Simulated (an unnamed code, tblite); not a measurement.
# Co(OMe)2 (C2H6CoO2): spin-state energies by level

Aim: set other spin states of Co(OMe)2 (C2H6CoO2) against its quartet, on many levels of theory.

The runs use the unnamed code, Gaussian basis; as each input shows.

Plan: doublet, relaxed (GFN1-xTB, GFN2-xTB, PBE0-D4/def2-TZVP, PBE-D4/def2-TZVP, r2SCAN-D4/def2-TZVP, PBE-QIDH/def2-TZVP, CAM-B3LYP-D4/def2-TZVP, BHLYP-D4/def2-TZVP, HSE06-D4/def2-TZVP, ωB97M-V/def2-TZVP, PBE+10HF/def2-SVP, PBE+15HF/def2-SVP, PBE+40HF/def2-SVP, HF/STO-3G, CCSD(T)/def2-SVP, MP2/def2-TZVP); the quartet's energies come from earlier runs.

### 1 The geometry

The quartet was relaxed beforehand with r2SCAN-D4/def2-SVP.

11 atoms, charge 0, spin multiplicity 4.

Atoms are counted from 1 here; the program's logs count them from 0.

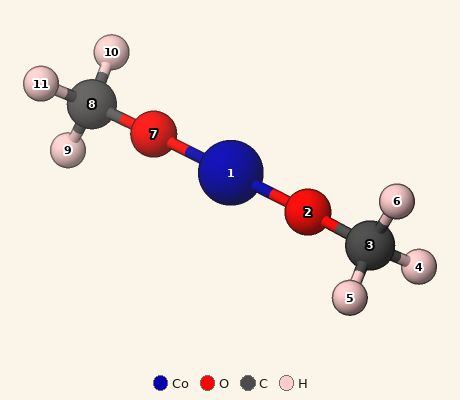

The geometry (cobalt blue, oxygen red, carbon dark grey, hydrogen pink); atoms are numbered from 1 in the order of the file.

Formally the metal is d7. No spin-orbit coupling is included.

### 2 Relaxing the doublet

in.yaml reads:

```yaml
crystal:
  periodic: [false, false, false]
  atoms:
    - {symbol: Co, position_ang: [0.038948, -0.005302, -0.004732]}
    - {symbol: O, position_ang: [0.091329, -0.888058, 1.452310]}
    - {symbol: C, position_ang: [0.099460, -1.593102, 2.632387]}
    - {symbol: H, position_ang: [-0.751217, -2.302071, 2.688846]}
    - {symbol: H, position_ang: [0.026589, -0.918937, 3.509715]}
    - {symbol: H, position_ang: [1.030905, -2.183968, 2.745506]}
    - {symbol: O, position_ang: [-0.025781, 0.879586, -1.459973]}
    - {symbol: C, position_ang: [-0.109201, 1.594371, -2.631238]}
    - {symbol: H, position_ang: [-1.064904, 2.152291, -2.700744]}
    - {symbol: H, position_ang: [-0.048485, 0.930791, -3.517505]}
    - {symbol: H, position_ang: [0.712357, 2.334390, -2.714581]}
basis:
  gaussian: {orbitals: def2-SVP}
magnetization: {spin_polarized: true, initial_magnetization: 1}
hamiltonian: {xc: r2scan, dispersion: d4}
scf: {lower_state_search: "off"}
output: {orbitals: {seedname: orbitals}}
relax: {f_tol: 0.02, max_steps: 100}
```

Run with:

```
dft run in.yaml --threads 4 --pin off --events-out ev --progress --plain --max-ram 8704MiB
```

The program printed:

```text
Functional definition: r2SCAN
  name "r2SCAN"
  cite "Furness, Kaplan, Ning, Perdew & Sun, J. Phys. Chem. Lett. 11, 8208 (2020) doi:10.1021/acs.jpclett.0c02405"
  cite "Furness, Kaplan, Ning, Perdew & Sun, J. Phys. Chem. Lett. 11, 9248 (2020) doi:10.1021/acs.jpclett.0c03077"
  parent r2scan
  parameter k0 = 0.174
  parameter k1 = 0.065
  parameter a1 = 4.9479
  exchange = r2scan_x(k0 = k0, k1 = k1, a1 = a1)
  correlation = r2scan_c
these checks for a lower state are left out or cut short: stability, starts, cluster_reference, orbital_swaps, neighbouring_geometries, increment
1336 factors; their error is unknown
mean field evaluation 1: about -43869.5151 eV, gradient 4.6e1 eV
mean field evaluation 2: about -43854.2601 eV, gradient 7.6e1 eV
mean field evaluation 4: about -43875.6267 eV, gradient 3.0e1 eV
mean field evaluation 8: about -43879.0050 eV, gradient 4.6e0 eV
mean field evaluation 16: about -43879.2216 eV, gradient 3.0e-2 eV
mean field evaluation 32: about -43879.2235 eV, gradient 4.3e-1 eV
mean field -43879.22528289 eV, -1612.5317867392 hartree, gradient 2.1e-6 eV, S^2 1.606493; 0 other end points of the search recorded, 0 dependent functions left out
the calculation of the forces begins
reference -43879.22530507 eV, -1612.5317875541 hartree; 31, 30 occupied and 86, 87 virtual orbitals, 1336 factors
relax step   1: F+E_penalty+E_count = -43879.26620853 eV  Δ(F+E_penalty+E_count) = +0.000e0 eV  max|allowed force component| = 9.767e-2 eV/Å  Δτ_max = 0.0000 Å  (195 SCF iters, accepted)
these checks for a lower state are left out or cut short: stability, starts, cluster_reference, orbital_swaps, neighbouring_geometries, increment
1336 factors; their error is unknown
mean field -43879.22737962 eV, -1612.5318637923 hartree, gradient 1.9e-6 eV, S^2 1.604104; 0 other end points of the search recorded, 0 dependent functions left out
the calculation of the forces begins
reference -43879.22740180 eV, -1612.5318646076 hartree; 31, 30 occupied and 86, 87 virtual orbitals, 1336 factors
relax step   2: F+E_penalty+E_count = -43879.26834338 eV  Δ(F+E_penalty+E_count) = -2.135e-3 eV  max|allowed force component| = 6.318e-2 eV/Å  Δτ_max = 0.0126 Å  (75 SCF iters, accepted)
these checks for a lower state are left out or cut short: stability, starts, cluster_reference, orbital_swaps, neighbouring_geometries, increment
1336 factors; their error is unknown
mean field evaluation 64: about -43879.2302 eV, gradient 6.9e-2 eV
mean field -43879.22838940 eV, -1612.5319009012 hartree, gradient 2.5e-6 eV, S^2 1.601532; 0 other end points of the search recorded, 0 dependent functions left out
the calculation of the forces begins
reference -43879.22841160 eV, -1612.5319017169 hartree; 31, 30 occupied and 86, 87 virtual orbitals, 1336 factors
relax step   3: F+E_penalty+E_count = -43879.26940057 eV  Δ(F+E_penalty+E_count) = -1.057e-3 eV  max|allowed force component| = 5.624e-2 eV/Å  Δτ_max = 0.0117 Å  (85 SCF iters, accepted)
these checks for a lower state are left out or cut short: stability, starts, cluster_reference, orbital_swaps, neighbouring_geometries, increment
1336 factors; their error is unknown
mean field -43879.22933665 eV, -1612.5319357119 hartree, gradient 2.1e-6 eV, S^2 1.600273; 0 other end points of the search recorded, 0 dependent functions left out
the calculation of the forces begins
reference -43879.22935885 eV, -1612.5319365279 hartree; 31, 30 occupied and 86, 87 virtual orbitals, 1336 factors
relax step   4: F+E_penalty+E_count = -43879.27037384 eV  Δ(F+E_penalty+E_count) = -9.733e-4 eV  max|allowed force component| = 5.785e-2 eV/Å  Δτ_max = 0.0133 Å  (86 SCF iters, accepted)
these checks for a lower state are left out or cut short: stability, starts, cluster_reference, orbital_swaps, neighbouring_geometries, increment
1336 factors; their error is unknown
mean field -43879.23284468 eV, -1612.5320646296 hartree, gradient 3.8e-6 eV, S^2 1.599658; 0 other end points of the search recorded, 0 dependent functions left out
the calculation of the forces begins
reference -43879.23286695 eV, -1612.5320654480 hartree; 31, 30 occupied and 86, 87 virtual orbitals, 1336 factors
relax step   5: F+E_penalty+E_count = -43879.27393372 eV  Δ(F+E_penalty+E_count) = -3.560e-3 eV  max|allowed force component| = 1.449e-1 eV/Å  Δτ_max = 0.0599 Å  (80 SCF iters, accepted)
these checks for a lower state are left out or cut short: stability, starts, cluster_reference, orbital_swaps, neighbouring_geometries, increment
1336 factors; their error is unknown
mean field evaluation 96: about -43879.2305 eV, gradient 2.3e-1 eV
mean field -43879.23593541 eV, -1612.5321782121 hartree, gradient 5.3e-6 eV, S^2 1.606386; 0 other end points of the search recorded, 0 dependent functions left out
the calculation of the forces begins
reference -43879.23595786 eV, -1612.5321790371 hartree; 31, 30 occupied and 86, 87 virtual orbitals, 1336 factors
relax step   6: F+E_penalty+E_count = -43879.27705298 eV  Δ(F+E_penalty+E_count) = -3.119e-3 eV  max|allowed force component| = 1.771e-1 eV/Å  Δτ_max = 0.0972 Å  (96 SCF iters, accepted)
these checks for a lower state are left out or cut short: stability, starts, cluster_reference, orbital_swaps, neighbouring_geometries, increment
1336 factors; their error is unknown
mean field -43879.23699190 eV, -1612.5322170373 hartree, gradient 4.1e-6 eV, S^2 1.607269; 0 other end points of the search recorded, 0 dependent functions left out
the calculation of the forces begins
reference -43879.23701432 eV, -1612.5322178611 hartree; 31, 30 occupied and 86, 87 virtual orbitals, 1336 factors
relax step   7: F+E_penalty+E_count = -43879.27807061 eV  Δ(F+E_penalty+E_count) = -1.018e-3 eV  max|allowed force component| = 9.750e-2 eV/Å  Δτ_max = 0.0134 Å  (111 SCF iters, accepted)
these checks for a lower state are left out or cut short: stability, starts, cluster_reference, orbital_swaps, neighbouring_geometries, increment
1336 factors; their error is unknown
mean field evaluation 128: about -43879.2377 eV, gradient 1.5e-3 eV
mean field -43879.23765517 eV, -1612.5322414120 hartree, gradient 2.7e-6 eV, S^2 1.610190; 0 other end points of the search recorded, 0 dependent functions left out
the calculation of the forces begins
reference -43879.23767764 eV, -1612.5322422376 hartree; 31, 30 occupied and 86, 87 virtual orbitals, 1336 factors
relax step   8: F+E_penalty+E_count = -43879.27874400 eV  Δ(F+E_penalty+E_count) = -6.734e-4 eV  max|allowed force component| = 4.309e-2 eV/Å  Δτ_max = 0.0242 Å  (96 SCF iters, accepted)
these checks for a lower state are left out or cut short: stability, starts, cluster_reference, orbital_swaps, neighbouring_geometries, increment
1336 factors; their error is unknown
mean field -43879.23772295 eV, -1612.5322439027 hartree, gradient 1.5e-6 eV, S^2 1.611598; 0 other end points of the search recorded, 0 dependent functions left out
the calculation of the forces begins
reference -43879.23774547 eV, -1612.5322447303 hartree; 31, 30 occupied and 86, 87 virtual orbitals, 1336 factors
relax step   9: F+E_penalty+E_count = -43879.27882696 eV  Δ(F+E_penalty+E_count) = -8.296e-5 eV  max|allowed force component| = 4.369e-2 eV/Å  Δτ_max = 0.0236 Å  (116 SCF iters, accepted)
these checks for a lower state are left out or cut short: stability, starts, cluster_reference, orbital_swaps, neighbouring_geometries, increment
1336 factors; their error is unknown
mean field evaluation 160: about -43879.2380 eV, gradient 2.0e-3 eV
mean field -43879.23799972 eV, -1612.5322540739 hartree, gradient 2.7e-6 eV, S^2 1.610480; 0 other end points of the search recorded, 0 dependent functions left out
the calculation of the forces begins
reference -43879.23802221 eV, -1612.5322549006 hartree; 31, 30 occupied and 86, 87 virtual orbitals, 1336 factors
relax step  10: F+E_penalty+E_count = -43879.27910768 eV  Δ(F+E_penalty+E_count) = -2.807e-4 eV  max|allowed force component| = 1.296e-2 eV/Å  Δτ_max = 0.0121 Å  (93 SCF iters, accepted)
Total energy: -43879.27913017 eV, -1612.5337655903 hartree
Atom 0 at     0.016448    -0.010340    -0.006468 Å, force    -0.001931     0.001144    -0.000066 eV/Å
Atom 1 at     0.229742    -0.786787     1.492174 Å, force     0.004833    -0.002644    -0.001748 eV/Å
Atom 2 at     0.126460    -1.564982     2.620745 Å, force    -0.002759     0.005216     0.007480 eV/Å
Atom 3 at    -0.735440    -2.259941     2.552008 Å, force     0.001808    -0.002759    -0.000130 eV/Å
Atom 4 at    -0.021031    -0.948127     3.529950 Å, force    -0.002388     0.001086     0.002300 eV/Å
Atom 5 at     1.034595    -2.181205     2.777205 Å, force    -0.000151    -0.001987    -0.006528 eV/Å
Atom 6 at    -0.202404     0.767396    -1.503599 Å, force     0.005558    -0.003086     0.001106 eV/Å
Atom 7 at    -0.130369     1.567808    -2.618836 Å, force    -0.012957     0.002602    -0.006351 eV/Å
Atom 8 at    -1.022083     2.219735    -2.712727 Å, force     0.000732     0.005370     0.000704 eV/Å
Atom 9 at    -0.055319     0.967119    -3.547540 Å, force     0.005893    -0.002814     0.001543 eV/Å
Atom 10 at     0.759401     2.229315    -2.582919 Å, force     0.001363    -0.002128     0.001690 eV/Å
Dipole moment:    -0.003887     0.002889     0.001628 e Å
Checks for a lower state left out: stability, starts, cluster_reference, orbital_swaps, neighbouring_geometries, increment
```

It took 1.8 min on 4 threads of AMD EPYC 9R14, shared host.

Along the way:

```tsv
step	energy from step 1 (eV)	largest force component (eV/Å)
1	0.0000	0.0977
2	-0.0021	0.0632
3	-0.0032	0.0562
4	-0.0042	0.0578
5	-0.0077	0.1449
6	-0.0108	0.1771
7	-0.0119	0.0975
8	-0.0125	0.0431
9	-0.0126	0.0437
10	-0.0129	0.0130
```

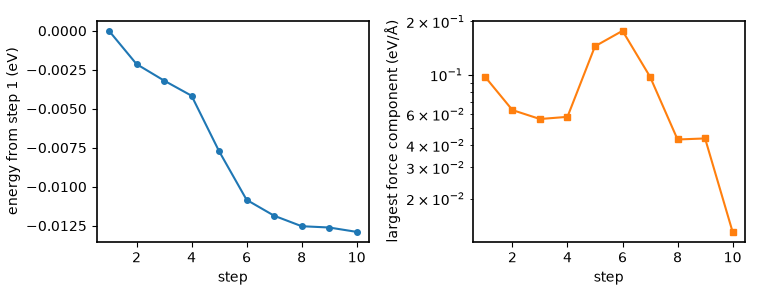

Energy and force, step by step.

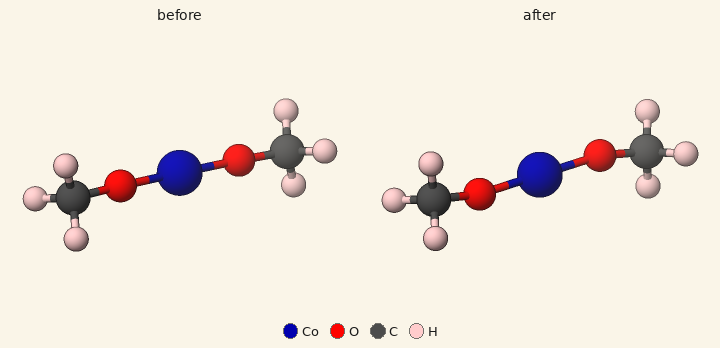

The geometry before (left) and after (right).

Close pairs (by a distance rule), those that changed most:

```tsv
bond	before (Å)	after (Å)	change (Å)
Co1–O7	1.704	1.701	-0.003
Co1–O2	1.704	1.701	-0.003
C3–H4	1.109	1.109	+0.000
C8–H11	1.109	1.109	+0.000
C3–H5	1.109	1.109	-0.000
C3–H6	1.109	1.109	-0.000
C8–H10	1.109	1.109	-0.000
C8–H9	1.109	1.109	-0.000
```

### 3 Doublet, first pass, PBE-D4/def2-SVP

start.molden holds the orbitals of an earlier run on this state, given as this run's starting guess.

in.yaml reads:

```yaml
crystal:
  periodic: [false, false, false]
  atoms:
    - {symbol: Co, position_ang: [0.016448, -0.010340, -0.006468]}
    - {symbol: O, position_ang: [0.229742, -0.786787, 1.492174]}
    - {symbol: C, position_ang: [0.126460, -1.564982, 2.620745]}
    - {symbol: H, position_ang: [-0.735440, -2.259941, 2.552008]}
    - {symbol: H, position_ang: [-0.021031, -0.948127, 3.529950]}
    - {symbol: H, position_ang: [1.034595, -2.181205, 2.777205]}
    - {symbol: O, position_ang: [-0.202404, 0.767396, -1.503599]}
    - {symbol: C, position_ang: [-0.130369, 1.567808, -2.618836]}
    - {symbol: H, position_ang: [-1.022083, 2.219735, -2.712727]}
    - {symbol: H, position_ang: [-0.055319, 0.967119, -3.547540]}
    - {symbol: H, position_ang: [0.759401, 2.229315, -2.582919]}
basis:
  gaussian: {orbitals: def2-SVP, initial_orbitals: start.molden}
magnetization: {spin_polarized: true, initial_magnetization: 1}
hamiltonian: {xc: pbe, dispersion: d4}
output: {orbitals: {seedname: orbitals}}
```

Launched as before.

The program printed, cut to the lines that bear on the results:

```text
Functional definition: PBE
  name "PBE"
  cite "Perdew, Burke & Ernzerhof, Phys. Rev. Lett. 77, 3865 (1996) doi:10.1103/PhysRevLett.77.3865"
  parent pbe
[...]
1336 factors; their error is unknown
[...]
mean field -43869.33410796 eV, -1612.1682927649 hartree, gradient 6.8e-6 eV, S^2 1.518747; 11 other end points of the search recorded, 0 dependent functions left out
reference -43869.33415857 eV, -1612.1682946246 hartree; 31, 30 occupied and 86, 87 virtual orbitals, 1336 factors
Total energy: -43869.49810914 eV, -1612.1743196970 hartree
```

Wall time 34 s (4 threads of AMD EPYC 9R14, shared host).

Report: HOMO -4.32 eV, LUMO -3.70 eV (over both spins); ⟨S²⟩ 1.519 (pure: 0.75). Doubts: spin contamination.

### 4 Doublet, GFN1-xTB

Tight binding, by tblite at 300 K electronic temperature and without a spin-polarisation term:

```python
tblite.interface.Calculator('GFN1-xTB', numbers, positions, charge=0, uhf=1).singlepoint()
```

Energy -552.8211 eV.

### 5 Doublet, GFN2-xTB

Tight binding, by tblite at 300 K electronic temperature and without a spin-polarisation term:

```python
tblite.interface.Calculator('GFN2-xTB', numbers, positions, charge=0, uhf=1).singlepoint()
```

Energy -519.1891 eV.

### 6 Doublet, PBE0-D4/def2-TZVP

Changes to in.yaml since step 3:

```diff
@@ -15,5 +15,6 @@
 basis:
-  gaussian: {orbitals: def2-SVP, initial_orbitals: start.molden}
+  gaussian: {orbitals: def2-TZVP, initial_orbitals: start.molden}
 magnetization: {spin_polarized: true, initial_magnetization: 1}
-hamiltonian: {xc: pbe, dispersion: d4}
+hamiltonian: {xc: pbe0, dispersion: d4}
+scf: {omitted_lower_state_checks: [starts]}
 output: {orbitals: {seedname: orbitals}}
```

Same command.

The program printed, cut to the lines that bear on the results:

```text
Functional definition: PBE0
  name "PBE0"
  cite "Adamo & Barone, J. Chem. Phys. 110, 6158 (1999) doi:10.1063/1.478522"
  cite "Perdew, Burke & Ernzerhof, Phys. Rev. Lett. 77, 3865 (1996) doi:10.1103/PhysRevLett.77.3865"
  parent pbe
[...]
1461 factors; their error is unknown
[...]
mean field -43881.86965681 eV, -1612.6289656880 hartree, gradient 5.5e-6 eV, S^2 1.562782; 0 other end points of the search recorded, 0 dependent functions left out
reference -43881.86969788 eV, -1612.6289671975 hartree; 31, 30 occupied and 174, 175 virtual orbitals, 1461 factors
Total energy: -43882.00787246 eV, -1612.6340450196 hartree
Checks for a lower state left out: starts
```

It took 24 s on 4 threads of AMD EPYC 9R14, shared host; peak memory 1 GiB.

From the report: HOMO -6.90 eV, LUMO -2.79 eV (over both spins); ⟨S²⟩ 1.563 (pure: 0.75). Doubts: spin contamination.

### 7 Doublet, PBE-D4/def2-TZVP

Changes to in.yaml since step 6:

```diff
@@ -17,3 +17,3 @@
 magnetization: {spin_polarized: true, initial_magnetization: 1}
-hamiltonian: {xc: pbe0, dispersion: d4}
+hamiltonian: {xc: pbe, dispersion: d4}
 scf: {omitted_lower_state_checks: [starts]}
```

Launched as before.

The program printed:

```text
Functional definition: PBE
  name "PBE"
  cite "Perdew, Burke & Ernzerhof, Phys. Rev. Lett. 77, 3865 (1996) doi:10.1103/PhysRevLett.77.3865"
  parent pbe
  parameter kappa = 0.804
  parameter beta = 0.06672455060314922
  exchange = pbe_x(kappa = kappa, mu = beta*pi^2/3)
  correlation = pbe_c(beta = beta)
these checks for a lower state are left out or cut short: starts
1380 factors; their error is unknown
mean field evaluation 1: about -43881.8499 eV, gradient 8.7e0 eV
mean field evaluation 2: about -43882.2901 eV, gradient 1.1e0 eV
mean field evaluation 4: about -43882.2689 eV, gradient 2.9e-1 eV
mean field evaluation 8: about -43882.2696 eV, gradient 1.2e-1 eV
mean field evaluation 16: about -43882.2731 eV, gradient 1.9e-2 eV
mean field evaluation 32: about -43882.2767 eV, gradient 3.7e-3 eV
mean field -43882.27685104 eV, -1612.6439298002 hartree, gradient 7.5e-6 eV, S^2 1.416504; 0 other end points of the search recorded, 0 dependent functions left out
reference -43882.27690515 eV, -1612.6439317886 hartree; 31, 30 occupied and 174, 175 virtual orbitals, 1380 factors
Total energy: -43882.44085572 eV, -1612.6499568610 hartree
Checks for a lower state left out: starts
```

Run time: 12 s. Hardware: 4 threads of AMD EPYC 9R14, shared host.

Report: HOMO -4.76 eV, LUMO -4.19 eV (over both spins); ⟨S²⟩ 1.417 (pure: 0.75). Doubts: spin contamination.

### 8 Doublet, r2SCAN-D4/def2-TZVP

Changes to in.yaml since step 7:

```diff
@@ -17,3 +17,3 @@
 magnetization: {spin_polarized: true, initial_magnetization: 1}
-hamiltonian: {xc: pbe, dispersion: d4}
+hamiltonian: {xc: r2scan, dispersion: d4}
 scf: {omitted_lower_state_checks: [starts]}
```

Same command.

The program printed, cut to the lines that bear on the results:

```text
Functional definition: r2SCAN
  name "r2SCAN"
  cite "Furness, Kaplan, Ning, Perdew & Sun, J. Phys. Chem. Lett. 11, 8208 (2020) doi:10.1021/acs.jpclett.0c02405"
  cite "Furness, Kaplan, Ning, Perdew & Sun, J. Phys. Chem. Lett. 11, 9248 (2020) doi:10.1021/acs.jpclett.0c03077"
  parent r2scan
[...]
1380 factors; their error is unknown
[...]
mean field -43891.95786373 eV, -1612.9997004545 hartree, gradient 2.6e-6 eV, S^2 1.549450; 0 other end points of the search recorded, 0 dependent functions left out
reference -43891.95788458 eV, -1612.9997012206 hartree; 31, 30 occupied and 174, 175 virtual orbitals, 1380 factors
Total energy: -43891.99899254 eV, -1613.0012119102 hartree
Checks for a lower state left out: starts
```

It took 21 s on 4 threads of AMD EPYC 9R14, shared host; peak memory 0.62 GiB.

From the report: HOMO -5.18 eV, LUMO -4.07 eV (over both spins); ⟨S²⟩ 1.549 (pure: 0.75). Doubts: spin contamination.

### 9 Doublet, PBE-QIDH/def2-TZVP

Changes to in.yaml since step 8:

```diff
@@ -17,4 +17,3 @@
 magnetization: {spin_polarized: true, initial_magnetization: 1}
-hamiltonian: {xc: r2scan, dispersion: d4}
+hamiltonian: {xc: {name: PBE-QIDH}}
 scf: {omitted_lower_state_checks: [starts]}
-output: {orbitals: {seedname: orbitals}}
```

Same command.

The program printed, cut to the lines that bear on the results:

```text
Functional definition: PBE-QIDH
  name "PBE-QIDH"
  cite "Brémond, Sancho-García, Pérez-Jiménez & Adamo, J. Chem. Phys. 141, 031101 (2014) doi:10.1063/1.4890314"
  cite "Perdew, Burke & Ernzerhof, Phys. Rev. Lett. 77, 3865 (1996) doi:10.1103/PhysRevLett.77.3865"
[...]
1545 factors; integrals over basis functions are off by at most 1.3e-3 eV
[...]
mean field -43861.88602876 eV, -1611.8945809028 hartree, gradient 1.6e-8 eV, S^2 1.738070; 0 other end points of the search recorded, 0 dependent functions left out
9 core orbitals not correlated: weight in the atoms' cores, before any rotation towards them, 1.000 or more for the frozen orbitals, at most 0.000 for the correlated occupied ones
reference -43861.88604629 eV, -1611.8945815470 hartree; 22, 21 occupied and 174, 175 virtual orbitals, 1545 factors
second order -40.30511032 eV of doubles, -0.00000000 eV of singles
Total energy: -43875.32108306 eV, -1612.3883100418 hartree
Checks for a lower state left out: starts
```

It took 28 s on 4 threads of AMD EPYC 9R14, shared host; peak memory 0.74 GiB.

Report: ⟨S²⟩ 1.738 (pure: 0.75). Doubts: spin contamination.

### 10 Doublet, CAM-B3LYP-D4/def2-TZVP

Changes to in.yaml since step 9:

```diff
@@ -17,3 +17,4 @@
 magnetization: {spin_polarized: true, initial_magnetization: 1}
-hamiltonian: {xc: {name: PBE-QIDH}}
+hamiltonian: {xc: {name: CAM-B3LYP}, dispersion: d4}
 scf: {omitted_lower_state_checks: [starts]}
+output: {orbitals: {seedname: orbitals}}
```

The command is unchanged.

The program printed, cut to the lines that bear on the results:

```text
Functional definition: CAM-B3LYP
  name "CAM-B3LYP"
  cite "Yanai, Tew & Handy, Chem. Phys. Lett. 393, 51 (2004) doi:10.1016/j.cplett.2004.06.011"
  cite "Iikura, Tsuneda, Yanai & Hirao, J. Chem. Phys. 115, 3540 (2001) doi:10.1063/1.1383587"
  cite "Becke, Phys. Rev. A 38, 3098 (1988) doi:10.1103/PhysRevA.38.3098"
  cite "Lee, Yang & Parr, Phys. Rev. B 37, 785 (1988) doi:10.1103/PhysRevB.37.785"
  cite "Vosko, Wilk & Nusair, Can. J. Phys. 58, 1200 (1980) doi:10.1139/p80-159"
[...]
  # Exact exchange under (alpha + beta erf(omega r))/r, Becke's under what is left of 1/r.
[...]
1446 factors; their error is unknown
339 factors; integrals over basis functions are off by at most 6.1e-5 eV
[...]
mean field -43895.16661182 eV, -1613.1176197719 hartree, gradient 6.8e-6 eV, S^2 1.551808; 0 other end points of the search recorded, 0 dependent functions left out
reference -43895.16677011 eV, -1613.1176255889 hartree; 31, 30 occupied and 174, 175 virtual orbitals, 1446 factors
Total energy: -43895.30645369 eV, -1613.1227588656 hartree
Checks for a lower state left out: starts
```

Run time: 15 s. Hardware: 4 threads of AMD EPYC 9R14, shared host; peak memory 1.1 GiB.

Report: HOMO -8.37 eV, LUMO -1.63 eV (over both spins); ⟨S²⟩ 1.552 (pure: 0.75). Doubts: spin contamination.

[end of part 1 of 2]
